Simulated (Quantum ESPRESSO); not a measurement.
# Be2C (Fm-3m): phonons against volume, part 5 of 8

Aim: how the vibrations of Be2C shift with volume, and the expansion that follows.

Experimental results on record:
- heat capacity C_P per formula unit 43.3 J/mol/K near room temperature (given in “High-Throughput Prediction of Finite-Temperature Properties using the Quasi-Harmonic Approximation”, 2016, arXiv:1603.06924)

Quantum ESPRESSO 7.5; DFT LDA, scalar-relativistic, plane waves, GBRV ultrasoft pseudopotentials.

So far. Step 4 (Ground state at this cell): On a basis chosen for the relaxed cell the pressure is -0.056 GPa, small enough for phonons. Step 5 (Zone-centre response): The Born charges sum to zero within 0.030 e; the rest is removed before use. Acoustic frequencies in this log differ from zero by the error of the sum rule, which ph.x does not impose.

The database entry behind the starting cell differs from later determinations by our own check (0.1 to 0.3 % short, probably kX units), so it need not match the best structure at ambient conditions.

### Step 6. Forces on a displaced cell

System of this step: Be2C. The cell holds 81 atoms: 54 Be and 27 C. Cell: a = 9.057 Å, b = 9.057 Å, c = 9.057 Å, α = 60.0°, β = 60.0°, γ = 60.0°. It derives from Be2C, repeated 3×3×3.

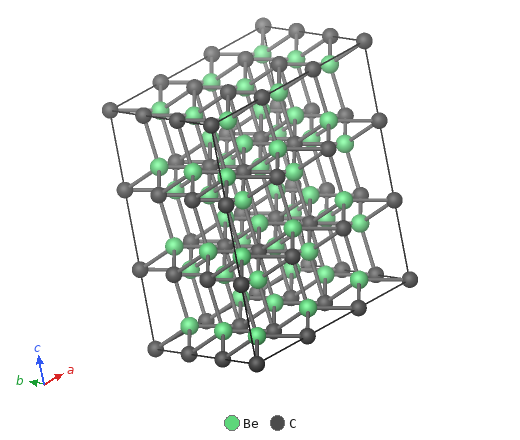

The cell of this step (beryllium green, carbon dark grey). Some periodic images of atoms are drawn too.

The input, disp-00002.in:

```
&CONTROL
  calculation = 'scf'
  prefix      = 'x'
  outdir      = './tmp'
  pseudo_dir  = './pseudo'
  tprnfor     = .true.
  disk_io     = 'none'
/
&SYSTEM
  ibrav       = 0
  nat         = 81
  ntyp        = 2
  ecutwfc     = 45.0
  ecutrho     = 270.0
  occupations = 'fixed'
  nbnd        = 164
/
&ELECTRONS
  conv_thr         = 1.0d-11
  mixing_beta      = 0.7
  electron_maxstep = 100
/
ATOMIC_SPECIES
 Be      9.0122  Be.upf
 C      12.0110  C.upf
CELL_PARAMETERS angstrom
     0.000000000    6.404223309    6.404223309
     6.404223309    0.000000000    6.404223309
     6.404223309    6.404223309    0.000000000
ATOMIC_POSITIONS crystal
 Be     0.083333333   0.083333333   0.083333333
 Be     0.416666667   0.083333333   0.083333333
 Be     0.750000000   0.083333333   0.083333333
 Be     0.083333333   0.416666667   0.083333333
 Be     0.416666667   0.416666667   0.083333333
 Be     0.750000000   0.416666667   0.083333333
 Be     0.083333333   0.750000000   0.083333333
 Be     0.416666667   0.750000000   0.083333333
 Be     0.750000000   0.750000000   0.083333333
 Be     0.083333333   0.083333333   0.416666667
 Be     0.416666667   0.083333333   0.416666667
 Be     0.750000000   0.083333333   0.416666667
 Be     0.083333333   0.416666667   0.416666667
 Be     0.416666667   0.416666667   0.416666667
 Be     0.750000000   0.416666667   0.416666667
 Be     0.083333333   0.750000000   0.416666667
 Be     0.416666667   0.750000000   0.416666667
 Be     0.750000000   0.750000000   0.416666667
 Be     0.083333333   0.083333333   0.750000000
 Be     0.416666667   0.083333333   0.750000000
 Be     0.750000000   0.083333333   0.750000000
 Be     0.083333333   0.416666667   0.750000000
 Be     0.416666667   0.416666667   0.750000000
 Be     0.750000000   0.416666667   0.750000000
 Be     0.083333333   0.750000000   0.750000000
 Be     0.416666667   0.750000000   0.750000000
 Be     0.750000000   0.750000000   0.750000000
 Be     0.250000000   0.250000000   0.250000000
 Be     0.583333333   0.250000000   0.250000000
 Be     0.916666667   0.250000000   0.250000000
 Be     0.250000000   0.583333333   0.250000000
 Be     0.583333333   0.583333333   0.250000000
 Be     0.916666667   0.583333333   0.250000000
 Be     0.250000000   0.916666667   0.250000000
 Be     0.583333333   0.916666667   0.250000000
 Be     0.916666667   0.916666667   0.250000000
 Be     0.250000000   0.250000000   0.583333333
 Be     0.583333333   0.250000000   0.583333333
 Be     0.916666667   0.250000000   0.583333333
 Be     0.250000000   0.583333333   0.583333333
 Be     0.583333333   0.583333333   0.583333333
 Be     0.916666667   0.583333333   0.583333333
 Be     0.250000000   0.916666667   0.583333333
 Be     0.583333333   0.916666667   0.583333333
 Be     0.916666667   0.916666667   0.583333333
 Be     0.250000000   0.250000000   0.916666667
 Be     0.583333333   0.250000000   0.916666667
 Be     0.916666667   0.250000000   0.916666667
 Be     0.250000000   0.583333333   0.916666667
 Be     0.583333333   0.583333333   0.916666667
 Be     0.916666667   0.583333333   0.916666667
 Be     0.250000000   0.916666667   0.916666667
 Be     0.583333333   0.916666667   0.916666667
 Be     0.916666667   0.916666667   0.916666667
 C      0.002208251   0.000000000   0.000000000
 C      0.333333333   0.000000000   0.000000000
 C      0.666666667   0.000000000   0.000000000
 C      0.000000000   0.333333333   0.000000000
 C      0.333333333   0.333333333   0.000000000
 C      0.666666667   0.333333333   0.000000000
 C      0.000000000   0.666666667   0.000000000
 C      0.333333333   0.666666667   0.000000000
 C      0.666666667   0.666666667   0.000000000
 C      0.000000000   0.000000000   0.333333333
 C      0.333333333   0.000000000   0.333333333
 C      0.666666667   0.000000000   0.333333333
 C      0.000000000   0.333333333   0.333333333
 C      0.333333333   0.333333333   0.333333333
 C      0.666666667   0.333333333   0.333333333
 C      0.000000000   0.666666667   0.333333333
 C      0.333333333   0.666666667   0.333333333
 C      0.666666667   0.666666667   0.333333333
 C      0.000000000   0.000000000   0.666666667
 C      0.333333333   0.000000000   0.666666667
 C      0.666666667   0.000000000   0.666666667
 C      0.000000000   0.333333333   0.666666667
 C      0.333333333   0.333333333   0.666666667
 C      0.666666667   0.333333333   0.666666667
 C      0.000000000   0.666666667   0.666666667
 C      0.333333333   0.666666667   0.666666667
 C      0.666666667   0.666666667   0.666666667
K_POINTS automatic
 3 3 3 0 0 0
```

The run is started by

```bash
$ OMP_NUM_THREADS=1 mpirun -n 4 pw.x -nk 4 -in disp-00002.in > disp-00002.out
```

The program printed:

```text
[banner, memory and clock lines left out]
Program PWSCF v.7.5

     Message from routine setup:
     using ibrav=0 with symmetry is DISCOURAGED, use correct ibrav instead

     G-vector sticks info

     bravais-lattice index     =            0
     lattice parameter (alat)  =      17.1151  a.u.
     unit-cell volume          =    3545.0797 (a.u.)^3
     number of atoms/cell      =           81
     number of atomic types    =            2
     number of electrons       =       324.00
     number of Kohn-Sham states=          164
     kinetic-energy cutoff     =      45.0000  Ry
     charge density cutoff     =     270.0000  Ry
     scf convergence threshold =      1.0E-11
     mixing beta               =       0.7000
     number of iterations used =            8  plain     mixing
     Exchange-correlation= SLA  PZ   NOGX NOGC
                           (   1   1   0   0   0   0   0)

     celldm(1)=  17.115135  celldm(2)=   0.000000  celldm(3)=   0.000000
     celldm(4)=   0.000000  celldm(5)=   0.000000  celldm(6)=   0.000000

     crystal axes: (cart. coord. in units of alat)
               a(1) = (   0.000000   0.707107   0.707107 )
               a(2) = (   0.707107   0.000000   0.707107 )
               a(3) = (   0.707107   0.707107   0.000000 )

     reciprocal axes: (cart. coord. in units 2 pi/alat)
               b(1) = ( -0.707107  0.707107  0.707107 )
               b(2) = (  0.707107 -0.707107  0.707107 )
               b(3) = (  0.707107  0.707107 -0.707107 )

     PseudoPot. # 1 for Be read from file:
     ./pseudo/Be.upf
     Pseudo is Ultrasoft, Zval =  4.0
     Using radial grid of  769 points,  6 beta functions with:
                l(1) =   0
                l(2) =   0
                l(3) =   0
                l(4) =   1
                l(5) =   1
                l(6) =   2
     Q(r) pseudized with 10 coefficients,  rinner =    1.000   1.000   1.000
                                                       1.000   1.000

     PseudoPot. # 2 for C  read from file:
     ./pseudo/C.upf
     Pseudo is Ultrasoft + core correction, Zval =  4.0
     Using radial grid of  721 points,  4 beta functions with:
                l(1) =   0
                l(2) =   0
                l(3) =   1
                l(4) =   1
     Q(r) pseudized with  8 coefficients,  rinner =    1.100   1.100   1.100

     atomic species   valence    mass     pseudopotential
     Be                4.00     9.01220     Be( 1.00)
     C                 4.00    12.01100     C ( 1.00)

      4 Sym. Ops. (no inversion) found

   Cartesian axes

     site n.     atom                  positions (alat units)
         1        Be     tau(   1) = (   0.1178511   0.1178511   0.1178511  )
         2        Be     tau(   2) = (   0.1178511   0.3535534   0.3535534  )
         3        Be     tau(   3) = (   0.1178511   0.5892557   0.5892557  )
         4        Be     tau(   4) = (   0.3535534   0.1178511   0.3535534  )
         5        Be     tau(   5) = (   0.3535534   0.3535534   0.5892557  )
         6        Be     tau(   6) = (   0.3535534   0.5892557   0.8249579  )
         7        Be     tau(   7) = (   0.5892557   0.1178511   0.5892557  )
         8        Be     tau(   8) = (   0.5892557   0.3535534   0.8249579  )
         9        Be     tau(   9) = (   0.5892557   0.5892557   1.0606602  )
        10        Be     tau(  10) = (   0.3535534   0.3535534   0.1178511  )
        11        Be     tau(  11) = (   0.3535534   0.5892557   0.3535534  )
        12        Be     tau(  12) = (   0.3535534   0.8249579   0.5892557  )
        13        Be     tau(  13) = (   0.5892557   0.3535534   0.3535534  )
        14        Be     tau(  14) = (   0.5892557   0.5892557   0.5892557  )
        15        Be     tau(  15) = (   0.5892557   0.8249579   0.8249579  )
        16        Be     tau(  16) = (   0.8249579   0.3535534   0.5892557  )
[...]
47        Be     tau(  47) = (   0.8249579   1.0606602   0.5892557  )
        48        Be     tau(  48) = (   0.8249579   1.2963624   0.8249579  )
        49        Be     tau(  49) = (   1.0606602   0.8249579   0.5892557  )
        50        Be     tau(  50) = (   1.0606602   1.0606602   0.8249579  )
        51        Be     tau(  51) = (   1.0606602   1.2963624   1.0606602  )
        52        Be     tau(  52) = (   1.2963624   0.8249579   0.8249579  )
        53        Be     tau(  53) = (   1.2963624   1.0606602   1.0606602  )
        54        Be     tau(  54) = (   1.2963624   1.2963624   1.2963624  )
        55        C      tau(  55) = (   0.0000000   0.0015615   0.0015615  )
        56        C      tau(  56) = (   0.0000000   0.2357023   0.2357023  )
        57        C      tau(  57) = (   0.0000000   0.4714045   0.4714045  )
        58        C      tau(  58) = (   0.2357023   0.0000000   0.2357023  )
        59        C      tau(  59) = (   0.2357023   0.2357023   0.4714045  )
        60        C      tau(  60) = (   0.2357023   0.4714045   0.7071068  )
        61        C      tau(  61) = (   0.4714045   0.0000000   0.4714045  )
        62        C      tau(  62) = (   0.4714045   0.2357023   0.7071068  )
        63        C      tau(  63) = (   0.4714045   0.4714045   0.9428090  )
        64        C      tau(  64) = (   0.2357023   0.2357023   0.0000000  )
        65        C      tau(  65) = (   0.2357023   0.4714045   0.2357023  )
        66        C      tau(  66) = (   0.2357023   0.7071068   0.4714045  )
        67        C      tau(  67) = (   0.4714045   0.2357023   0.2357023  )
        68        C      tau(  68) = (   0.4714045   0.4714045   0.4714045  )
        69        C      tau(  69) = (   0.4714045   0.7071068   0.7071068  )
        70        C      tau(  70) = (   0.7071068   0.2357023   0.4714045  )
[...]
74        C      tau(  74) = (   0.4714045   0.7071068   0.2357023  )
        75        C      tau(  75) = (   0.4714045   0.9428090   0.4714045  )
        76        C      tau(  76) = (   0.7071068   0.4714045   0.2357023  )
        77        C      tau(  77) = (   0.7071068   0.7071068   0.4714045  )
        78        C      tau(  78) = (   0.7071068   0.9428090   0.7071068  )
        79        C      tau(  79) = (   0.9428090   0.4714045   0.4714045  )
        80        C      tau(  80) = (   0.9428090   0.7071068   0.7071068  )
        81        C      tau(  81) = (   0.9428090   0.9428090   0.9428090  )

     number of k points=     8
                       cart. coord. in units 2pi/alat
        k(    1) = (   0.0000000   0.0000000   0.0000000), wk =   0.0740741
        k(    2) = (   0.2357023   0.2357023  -0.2357023), wk =   0.2962963
[...]
Davidson diagonalization with overlap
     ethr =  1.21E-08,  avg # of iterations =  5.6

     total energy              =   -1824.74425117 Ry
     estimated scf accuracy    <       0.00024483 Ry

     iteration #  9     ecut=    45.00 Ry     beta= 0.70
     Davidson diagonalization with overlap
     ethr =  1.21E-08,  avg # of iterations =  3.0

     total energy              =   -1824.74425142 Ry
     estimated scf accuracy    <       0.00003764 Ry

     iteration # 10     ecut=    45.00 Ry     beta= 0.70
     Davidson diagonalization with overlap
     ethr =  1.16E-08,  avg # of iterations =  2.4

     total energy              =   -1824.74426147 Ry
     estimated scf accuracy    <       0.00000115 Ry

     iteration # 11     ecut=    45.00 Ry     beta= 0.70
     Davidson diagonalization with overlap
     ethr =  3.54E-10,  avg # of iterations =  3.2

     total energy              =   -1824.74426184 Ry
     estimated scf accuracy    <       0.00000005 Ry

     iteration # 12     ecut=    45.00 Ry     beta= 0.70
     Davidson diagonalization with overlap
     ethr =  1.59E-11,  avg # of iterations =  5.0

     total energy              =   -1824.74426180 Ry
     estimated scf accuracy    <       0.00000028 Ry

     iteration # 13     ecut=    45.00 Ry     beta= 0.70
     Davidson diagonalization with overlap
     ethr =  1.59E-11,  avg # of iterations =  2.5

     total energy              =   -1824.74426179 Ry
     estimated scf accuracy    <       0.00000006 Ry

     iteration # 14     ecut=    45.00 Ry     beta= 0.70
     Davidson diagonalization with overlap
     ethr =  1.59E-11,  avg # of iterations =  2.0

     total energy              =   -1824.74426179 Ry
     estimated scf accuracy    <          2.7E-09 Ry

     iteration # 15     ecut=    45.00 Ry     beta= 0.70
     Davidson diagonalization with overlap
     ethr =  8.44E-13,  avg # of iterations =  4.5

     total energy              =   -1824.74426180 Ry
     estimated scf accuracy    <          1.8E-09 Ry

     iteration # 16     ecut=    45.00 Ry     beta= 0.70
     Davidson diagonalization with overlap
     ethr =  5.53E-13,  avg # of iterations =  2.0

     total energy              =   -1824.74426180 Ry
     estimated scf accuracy    <          5.5E-10 Ry

     iteration # 17     ecut=    45.00 Ry     beta= 0.70
     Davidson diagonalization with overlap
     ethr =  1.68E-13,  avg # of iterations =  2.4

     total energy              =   -1824.74426180 Ry
     estimated scf accuracy    <          2.5E-11 Ry

     iteration # 18     ecut=    45.00 Ry     beta= 0.70
     Davidson diagonalization with overlap
     ethr =  1.00E-13,  avg # of iterations =  1.0

     End of self-consistent calculation

          k = 0.0000 0.0000 0.0000 ( 18149 PWs)   bands (ev):

   -87.4077 -87.3997 -87.3913 -87.3831 -87.3819 -87.3813 -87.3810 -87.3810
   -87.3809 -87.3808 -87.3807 -87.3798 -87.3797 -87.3789 -87.3767 -87.3759
   -87.3744 -87.3714 -87.3710 -87.3703 -87.3701 -87.3695 -87.3694 -87.3692
   -87.3689 -87.3687 -87.3687 -87.3686 -87.3686 -87.3684 -87.3681 -87.3679
   -87.3678 -87.3672 -87.3669 -87.3663 -87.3659 -87.3631 -87.3616 -87.3608
   -87.3587 -87.3579 -87.3578 -87.3569 -87.3568 -87.3567 -87.3567 -87.3566
   -87.3563 -87.3556 -87.3545 -87.3469 -87.3372 -87.3294  -4.8182  -3.1022
    -3.1004  -3.0980  -3.0980  -3.0980  -3.0980  -3.0956  -3.0938  -2.5940
    -2.5911  -2.5901  -2.5901  -2.5891  -2.5862  -1.1263  -1.1248  -1.1235
    -1.1231  -1.1217  -1.1206  -1.1206  -1.1196  -1.1182  -1.1177  -1.1164
    -1.1146   2.8239   2.8250   2.8267   2.8275   2.8279   2.8281   2.8281
     2.8283   2.8286   2.8295   2.8311   2.8321   3.5544   3.5579   3.5606
     3.5606   3.5606   3.5606   3.5632   3.5667   4.3392   4.3399   4.3408
     4.3409   4.3414   4.3421   4.3421   4.3429   4.3435   4.3435   4.3443
     4.3450   5.6058   5.6086   5.6094   5.6094   5.6104   5.6132   6.1710
     6.1712   6.1735   6.1742   6.1751   6.1752   6.1752   6.1752   6.1762
[...]
10.3365  10.3365  12.8664  12.8676

          k = 0.2357 0.2357-0.2357 ( 18078 PWs)   bands (ev):

[...]
9.9510   9.9510  12.7918  12.7929

          k = 0.4714 0.0000-0.0000 ( 18058 PWs)   bands (ev):

[...]
9.3943   9.5260  11.6849  14.1687

          k =-0.0000-0.4714 0.4714 ( 18042 PWs)   bands (ev):

[...]
9.2693  10.0239  12.2650  13.1488

          k = 0.2357 0.2357 0.2357 ( 18078 PWs)   bands (ev):

[...]
9.9510   9.9510  12.7913  12.7919

          k =-0.0000 0.4714 0.0000 ( 18058 PWs)   bands (ev):

[...]
9.3934   9.5260  11.6849  14.1693

          k =-0.4714-0.0000-0.4714 ( 18042 PWs)   bands (ev):

[...]
9.2698  10.0239  12.2651  13.1487

          k = 0.0000 0.4714 0.4714 ( 18042 PWs)   bands (ev):

[...]
3.8080   3.8082   3.8733   3.8733   3.8733   3.8736   4.2588   4.5551
     4.5551   4.7336   4.9043   4.9044   4.9359   4.9359   5.2051   5.2051
     5.3731   5.3731   5.3731   5.3733   5.5738   5.8478   5.8479   5.9435
     5.9547   5.9547   5.9548   5.9551   6.4008   6.4020   6.4022   6.4024
     6.4227   6.4230   6.4230   6.4242   6.6211   6.6212   6.7291   6.7291
     6.9571   6.9578   6.9693   6.9697   7.2465   7.2466   7.2466   7.2467
     7.5091   7.5092   7.5710   7.9749   7.9749   7.9750   7.9750   8.0480
     8.0482   8.3704   8.3789   8.3789   8.6359   8.7669   8.7670   9.2692
     9.2693  10.0240  12.2651  13.1494

     highest occupied, lowest unoccupied level (ev):    10.3365   11.6849

!    total energy              =   -1824.74426180 Ry
     estimated scf accuracy    <          6.5E-12 Ry

     The total energy is the sum of the following terms:
     one-electron contribution =    -711.22304678 Ry
     hartree contribution      =     276.31485541 Ry
     xc contribution           =    -364.91260334 Ry
     ewald contribution        =   -1024.92346709 Ry

     convergence has been achieved in  18 iterations

     Forces acting on atoms (cartesian axes, Ry/au):

     atom    1 type  1   force =     0.00041929    0.00127672    0.00127672
     atom    2 type  1   force =    -0.00000144   -0.00026508   -0.00026508
     atom    3 type  1   force =    -0.00024068    0.00110206    0.00110206
     atom    4 type  1   force =    -0.00012018   -0.00002024   -0.00014467
     atom    5 type  1   force =     0.00011969   -0.00014560   -0.00002301
     atom    6 type  1   force =     0.00000077    0.00016463    0.00016514
     atom    7 type  1   force =     0.00001020    0.00085452    0.00086714
     atom    8 type  1   force =     0.00012005   -0.00025891    0.00004722
     atom    9 type  1   force =    -0.00011846    0.00004410   -0.00025760
     atom   10 type  1   force =    -0.00012018   -0.00014467   -0.00002024
     atom   11 type  1   force =     0.00011969   -0.00002301   -0.00014560
     atom   12 type  1   force =     0.00000077    0.00016514    0.00016463
     atom   13 type  1   force =    -0.00000032   -0.00002523   -0.00002523
     atom   14 type  1   force =     0.00005735    0.00000079    0.00000079
     atom   15 type  1   force =    -0.00005669    0.00000050    0.00000050
     atom   16 type  1   force =     0.00005245   -0.00008121    0.00011254
[...]
atom   74 type  2   force =    -0.00079576   -0.00022281    0.00063315
     atom   75 type  2   force =    -0.00000066    0.00008923    0.00008986
     atom   76 type  2   force =    -0.00000000   -0.00015879   -0.00016126
     atom   77 type  2   force =     0.00000000   -0.00002629    0.00011279
     atom   78 type  2   force =    -0.00000000    0.00011299   -0.00002510
     atom   79 type  2   force =     0.00006553    0.00002413    0.00002413
     atom   80 type  2   force =     0.00000046   -0.00002570   -0.00002570
     atom   81 type  2   force =    -0.00006529    0.00002414    0.00002414

     Total force =     0.017244     Total SCF correction =     0.000001
     Message from routine punch:
     Nothing written, as per user request (disk_io='none')
```

The job ended after 11 min (4 MPI ranks of Arm Neoverse V2, shared host; 44 min of CPU time).

This step gave:

```
gap on the k-mesh : 1.348 eV
```

Force (size) by element, in eV/Å:

```csv
element,atoms,mean,spread (r.m.s.),least,largest
Be,54,0.009,0.012,0.000,0.048
C,27,0.029,0.077,0.001,0.415
```

The atoms with the largest values:

```csv
atom,"x, y, z (Å)",force (eV/Å)
C55,"0.00, 0.01, 0.01","0.000, -0.294, -0.294"
C56,"0.00, 2.13, 2.13","0.000, 0.037, 0.037"
C57,"0.00, 4.27, 4.27","0.000, 0.036, 0.036"
Be1,"1.07, 1.07, 1.07","0.011, 0.033, 0.033"
Be52,"11.74, 7.47, 7.47","-0.011, 0.033, 0.033"
Be3,"1.07, 5.34, 5.34","-0.006, 0.028, 0.028"
Be54,"11.74, 11.74, 11.74","0.006, 0.028, 0.028"
Be7,"5.34, 1.07, 5.34","0.000, 0.022, 0.022"
```

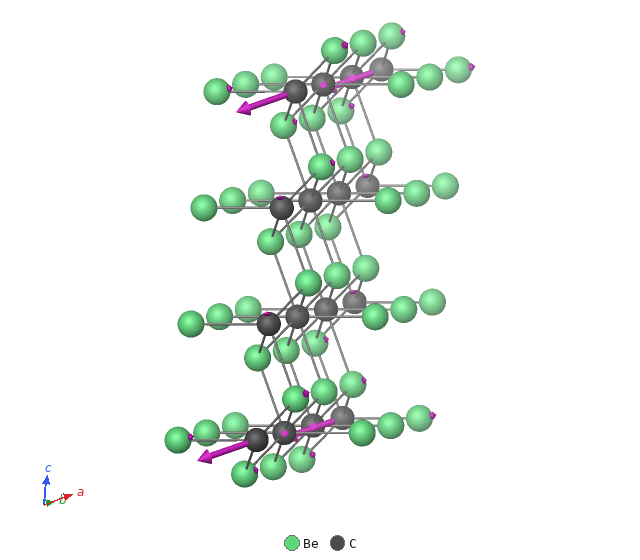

Force as arrows, the longest 0.415 eV/Å. Drawn is a slice 4 Å thick, seen at a slant to the bc plane, with neighbouring cells across it.

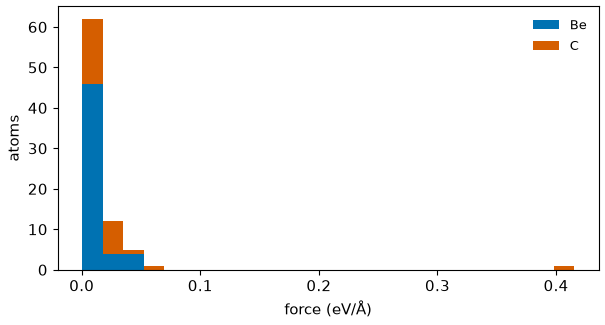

Force as a stacked histogram.

(Part 5 of 8 ends here.)

[Logs are printed without paths, hosts, clocks, repeated set-up lines and the standing remarks that a program may print on its own settings, such as how far it seeks lower states.]

[Hosts, paths, dates, database ids (printed as entryN), source tags and the programs' standing remarks are cut or masked in the printed files.]

[A step with changed settings may run another functional than the one named; its input shows which.]

[Of the runs on displaced cells, only some may be shown.]
